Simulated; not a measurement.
# Molecular dynamics, with input and output: GaF$_{3}$ (part 1 of 2)

GaF$_{3}$, computed with RKS revPBE-d3bjatm/def2-SVP.

The geometry comes from this level: PBE0-D4/def2-TZVP. Figures and captions count atoms from 1; the log counts them from 0 in places.

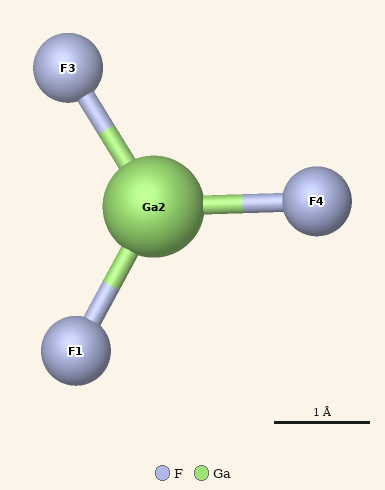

Fig. 1: The starting structure (ball-and-stick view, seen at a tilt; atoms are numbered from 1 in the order of the input). Sticks mark near contacts.

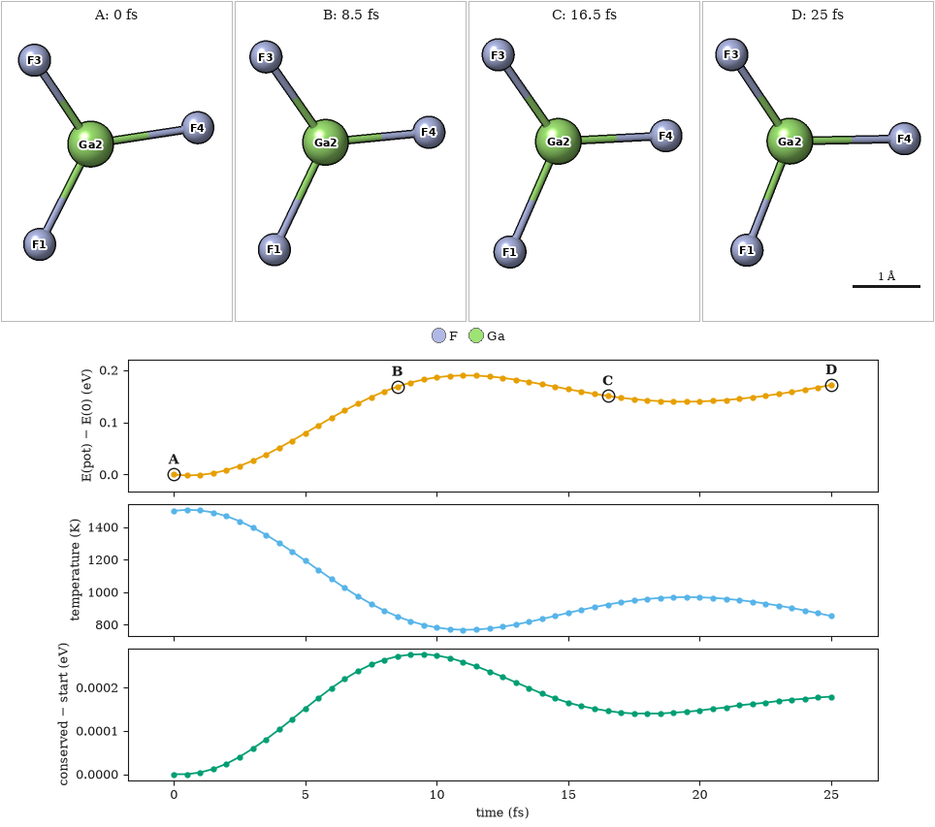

Fig. 2: Frames of the molecular dynamics (ball-and-stick, seen at a tilt) above the curves, on which the letters mark them. The trajectory kept here has 51 frames over 25 fs. The temperature starts at 1500 K, ranges from 768 to 1506 K and averages 907 K over the second half. The potential energy ends 0.172 eV above its first value. The conserved quantity stays within 0.00028 eV. After an unweighted best fit of the last frame on the first, the root-mean-square displacement is 0.13 Å.

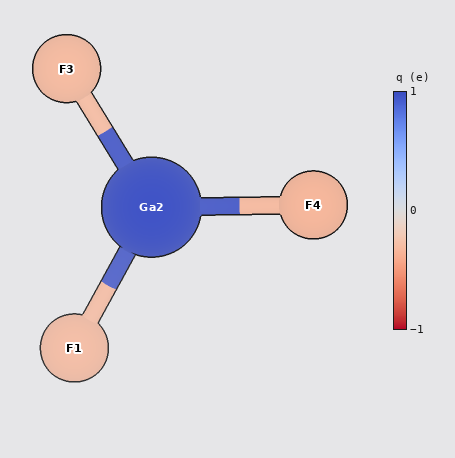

Fig. 3: Mulliken charges, as the colour of each atom (ball-and-stick view, seen on its broad side; atoms are numbered from 1 in the order of the input). By element: F −0.33 to −0.31 and Ga +0.97 e.

The input that produced these results follows, with the program's output.

The input
```yaml
crystal:
  periodic: [false, false, false]
  atoms:
    - {symbol: F, position_ang: [-0.048673, -1.610127, 0.645938]}
    - {symbol: Ga, position_ang: [0.013827, -0.015025, -0.005201]}
    - {symbol: F, position_ang: [0.964113, 1.195796, 0.771305]}
    - {symbol: F, position_ang: [-0.873768, 0.369056, -1.432440]}
basis:
  gaussian: {orbitals: def2-SVP}
hamiltonian: {xc: {name: revPBE}, dispersion: d3bjatm}
md: {timestep: 0.5 fs, n_steps: 50, ensemble: nvt_nose_hoover, temperature: 1500, initial_velocities: maxwell_boltzmann, seed: 734}
```

Launch command:
```bash
dft run in.yaml --threads 4 --pin off --events-out ev --progress --plain --max-ram 10444MiB
```

Log
```
Functional definition: revPBE
  name "revPBE"
  cite "Zhang & Yang, Phys. Rev. Lett. 80, 890 (1998) doi:10.1103/PhysRevLett.80.890"
  cite "Perdew, Burke & Ernzerhof, Phys. Rev. Lett. 77, 3865 (1996) doi:10.1103/PhysRevLett.77.3865"
  parameter kappa = 1.245
  parameter beta = 0.06672455060314922
  exchange = pbe_x(kappa = kappa, mu = beta*pi^2/3)
  correlation = pbe_c(beta = beta)
799 factors; their error is unknown
mean field evaluation 1: about -60505.1153 eV, gradient 6.6e1 eV
mean field evaluation 2: about -60471.3084 eV, gradient 1.6e2 eV
mean field evaluation 4: about -60511.7728 eV, gradient 3.3e0 eV
mean field evaluation 8: about -60511.7839 eV, gradient 2.0e-2 eV
mean field -60511.73580049 eV, -2223.7652743404 hartree, gradient 3.2e-5 eV, S^2 0.000000; 0 other end points of the search recorded, 0 dependent functions left out
the calculation of the forces begins
reference -60511.73584716 eV, -2223.7652760554 hartree; 29, 29 occupied and 45, 45 virtual orbitals, 799 factors
md step     0: t =     0.00 fs  T =  1500.0 K  F+E_penalty+E_count = -60511.82316326 eV  E_kin = 0.387780 eV  conserved = -60511.43538326 eV  (22 SCF iters)
these checks for a lower state are left out or cut short: starts, cluster_reference, orbital_swaps, neighbouring_geometries, increment
799 factors; their error is unknown
mean field evaluation 16: about -60511.7879 eV, gradient 6.9e-4 eV
mean field -60511.73750744 eV, -2223.7653370695 hartree, gradient 2.8e-5 eV, S^2 0.000000; 0 other end points of the search recorded, 0 dependent functions left out
the calculation of the forces begins
reference -60511.73755411 eV, -2223.7653387848 hartree; 29, 29 occupied and 45, 45 virtual orbitals, 799 factors
md step     1: t =     0.50 fs  T =  1506.4 K  F+E_penalty+E_count = -60511.82482440 eV  E_kin = 0.389441 eV  conserved = -60511.43538343 eV  (24 SCF iters)
[... from here on the SCF iterations and repeated set-up lines of each step are left out, up to the last step ...]
md step     2: t =     1.00 fs  T =  1502.9 K  F+E_penalty+E_count = -60511.82391403 eV  E_kin = 0.388535 eV  conserved = -60511.43537929 eV  (24 SCF iters)
md step     3: t =     1.50 fs  T =  1489.7 K  F+E_penalty+E_count = -60511.82049324 eV  E_kin = 0.385122 eV  conserved = -60511.43537092 eV  (25 SCF iters)
md step     4: t =     2.00 fs  T =  1467.3 K  F+E_penalty+E_count = -60511.81468869 eV  E_kin = 0.379330 eV  conserved = -60511.43535868 eV  (25 SCF iters)
md step     5: t =     2.50 fs  T =  1436.4 K  F+E_penalty+E_count = -60511.80668831 eV  E_kin = 0.371346 eV  conserved = -60511.43534295 eV  (26 SCF iters)
md step     6: t =     3.00 fs  T =  1398.0 K  F+E_penalty+E_count = -60511.79673538 eV  E_kin = 0.361413 eV  conserved = -60511.43532412 eV  (26 SCF iters)
md step     7: t =     3.50 fs  T =  1353.2 K  F+E_penalty+E_count = -60511.78512121 eV  E_kin = 0.349822 eV  conserved = -60511.43530285 eV  (26 SCF iters)
md step     8: t =     4.00 fs  T =  1303.2 K  F+E_penalty+E_count = -60511.77217574 eV  E_kin = 0.336904 eV  conserved = -60511.43527981 eV  (26 SCF iters)
md step     9: t =     4.50 fs  T =  1249.5 K  F+E_penalty+E_count = -60511.75825707 eV  E_kin = 0.323015 eV  conserved = -60511.43525567 eV  (26 SCF iters)
md step    10: t =     5.00 fs  T =  1193.5 K  F+E_penalty+E_count = -60511.74374010 eV  E_kin = 0.308531 eV  conserved = -60511.43523125 eV  (26 SCF iters)
md step    11: t =     5.50 fs  T =  1136.6 K  F+E_penalty+E_count = -60511.72900431 eV  E_kin = 0.293831 eV  conserved = -60511.43520732 eV  (26 SCF iters)
md step    12: t =     6.00 fs  T =  1080.3 K  F+E_penalty+E_count = -60511.71442093 eV  E_kin = 0.279284 eV  conserved = -60511.43518408 eV  (26 SCF iters)
md step    13: t =     6.50 fs  T =  1026.0 K  F+E_penalty+E_count = -60511.70034290 eV  E_kin = 0.265245 eV  conserved = -60511.43516300 eV  (26 SCF iters)
md step    14: t =     7.00 fs  T =   974.9 K  F+E_penalty+E_count = -60511.68709180 eV  E_kin = 0.252032 eV  conserved = -60511.43514493 eV  (26 SCF iters)
md step    15: t =     7.50 fs  T =   928.1 K  F+E_penalty+E_count = -60511.67494808 eV  E_kin = 0.239927 eV  conserved = -60511.43512998 eV  (26 SCF iters)
md step    16: t =     8.00 fs  T =   886.4 K  F+E_penalty+E_count = -60511.66414408 eV  E_kin = 0.229161 eV  conserved = -60511.43511851 eV  (26 SCF iters)
md step    17: t =     8.50 fs  T =   850.7 K  F+E_penalty+E_count = -60511.65485779 eV  E_kin = 0.219913 eV  conserved = -60511.43511075 eV  (25 SCF iters)
md step    18: t =     9.00 fs  T =   821.2 K  F+E_penalty+E_count = -60511.64720929 eV  E_kin = 0.212303 eV  conserved = -60511.43510674 eV  (26 SCF iters)
md step    19: t =     9.50 fs  T =   798.4 K  F+E_penalty+E_count = -60511.64125985 eV  E_kin = 0.206392 eV  conserved = -60511.43510638 eV  (26 SCF iters)
md step    20: t =    10.00 fs  T =   782.1 K  F+E_penalty+E_count = -60511.63701317 eV  E_kin = 0.202184 eV  conserved = -60511.43510925 eV  (26 SCF iters)
md step    21: t =    10.50 fs  T =   772.2 K  F+E_penalty+E_count = -60511.63441974 eV  E_kin = 0.199630 eV  conserved = -60511.43511532 eV  (26 SCF iters)
md step    22: t =    11.00 fs  T =   768.3 K  F+E_penalty+E_count = -60511.63338155 eV  E_kin = 0.198633 eV  conserved = -60511.43512392 eV  (26 SCF iters)
md step    23: t =    11.50 fs  T =   770.0 K  F+E_penalty+E_count = -60511.63375942 eV  E_kin = 0.199056 eV  conserved = -60511.43513393 eV  (25 SCF iters)
md step    24: t =    12.00 fs  T =   776.5 K  F+E_penalty+E_count = -60511.63538344 eV  E_kin = 0.200728 eV  conserved = -60511.43514595 eV  (26 SCF iters)
md step    25: t =    12.50 fs  T =   787.0 K  F+E_penalty+E_count = -60511.63805801 eV  E_kin = 0.203456 eV  conserved = -60511.43515837 eV  (26 SCF iters)
md step    26: t =    13.00 fs  T =   800.8 K  F+E_penalty+E_count = -60511.64157481 eV  E_kin = 0.207032 eV  conserved = -60511.43517149 eV  (26 SCF iters)
md step    27: t =    13.50 fs  T =   817.1 K  F+E_penalty+E_count = -60511.64571842 eV  E_kin = 0.211240 eV  conserved = -60511.43518436 eV  (26 SCF iters)
md step    28: t =    14.00 fs  T =   835.0 K  F+E_penalty+E_count = -60511.65027602 eV  E_kin = 0.215870 eV  conserved = -60511.43519655 eV  (25 SCF iters)
md step    29: t =    14.50 fs  T =   853.8 K  F+E_penalty+E_count = -60511.65504386 eV  E_kin = 0.220718 eV  conserved = -60511.43520767 eV  (26 SCF iters)
md step    30: t =    15.00 fs  T =   872.6 K  F+E_penalty+E_count = -60511.65983322 eV  E_kin = 0.225596 eV  conserved = -60511.43521755 eV  (26 SCF iters)
md step    31: t =    15.50 fs  T =   891.0 K  F+E_penalty+E_count = -60511.66447452 eV  E_kin = 0.230334 eV  conserved = -60511.43522583 eV  (26 SCF iters)
md step    32: t =    16.00 fs  T =   908.2 K  F+E_penalty+E_count = -60511.66882076 eV  E_kin = 0.234786 eV  conserved = -60511.43523232 eV  (26 SCF iters)
md step    33: t =    16.50 fs  T =   923.8 K  F+E_penalty+E_count = -60511.67274968 eV  E_kin = 0.238829 eV  conserved = -60511.43523735 eV  (26 SCF iters)
md step    34: t =    17.00 fs  T =   937.5 K  F+E_penalty+E_count = -60511.67616343 eV  E_kin = 0.242365 eV  conserved = -60511.43524079 eV  (26 SCF iters)
md step    35: t =    17.50 fs  T =   948.9 K  F+E_penalty+E_count = -60511.67898886 eV  E_kin = 0.245320 eV  conserved = -60511.43524272 eV  (26 SCF iters)
md step    36: t =    18.00 fs  T =   957.9 K  F+E_penalty+E_count = -60511.68117615 eV  E_kin = 0.247645 eV  conserved = -60511.43524335 eV  (26 SCF iters)
md step    37: t =    18.50 fs  T =   964.4 K  F+E_penalty+E_count = -60511.68269666 eV  E_kin = 0.249310 eV  conserved = -60511.43524278 eV  (25 SCF iters)
md step    38: t =    19.00 fs  T =   968.2 K  F+E_penalty+E_count = -60511.68354082 eV  E_kin = 0.250305 eV  conserved = -60511.43524121 eV  (26 SCF iters)
md step    39: t =    19.50 fs  T =   969.5 K  F+E_penalty+E_count = -60511.68371525 eV  E_kin = 0.250636 eV  conserved = -60511.43523883 eV  (26 SCF iters)
md step    40: t =    20.00 fs  T =   968.3 K  F+E_penalty+E_count = -60511.68324007 eV  E_kin = 0.250322 eV  conserved = -60511.43523584 eV  (26 SCF iters)
md step    41: t =    20.50 fs  T =   964.7 K  F+E_penalty+E_count = -60511.68214601 eV  E_kin = 0.249395 eV  conserved = -60511.43523242 eV  (26 SCF iters)
md step    42: t =    21.00 fs  T =   958.9 K  F+E_penalty+E_count = -60511.68047175 eV  E_kin = 0.247891 eV  conserved = -60511.43522881 eV  (26 SCF iters)
md step    43: t =    21.50 fs  T =   951.0 K  F+E_penalty+E_count = -60511.67826052 eV  E_kin = 0.245854 eV  conserved = -60511.43522442 eV  (26 SCF iters)
md step    44: t =    22.00 fs  T =   941.2 K  F+E_penalty+E_count = -60511.67556112 eV  E_kin = 0.243331 eV  conserved = -60511.43522126 eV  (26 SCF iters)
md step    45: t =    22.50 fs  T =   929.8 K  F+E_penalty+E_count = -60511.67241953 eV  E_kin = 0.240369 eV  conserved = -60511.43521767 eV  (26 SCF iters)
md step    46: t =    23.00 fs  T =   916.8 K  F+E_penalty+E_count = -60511.66888331 eV  E_kin = 0.237014 eV  conserved = -60511.43521430 eV  (25 SCF iters)
md step    47: t =    23.50 fs  T =   902.5 K  F+E_penalty+E_count = -60511.66499719 eV  E_kin = 0.233312 eV  conserved = -60511.43521125 eV  (25 SCF iters)
md step    48: t =    24.00 fs  T =   887.0 K  F+E_penalty+E_count = -60511.66080257 eV  E_kin = 0.229303 eV  conserved = -60511.43520854 eV  (25 SCF iters)
```

The run behind this (4 atoms in its input) took 18 s of wall time on 4 threads of Arm Neoverse V2. The host was shared with other jobs. The program was a development build.
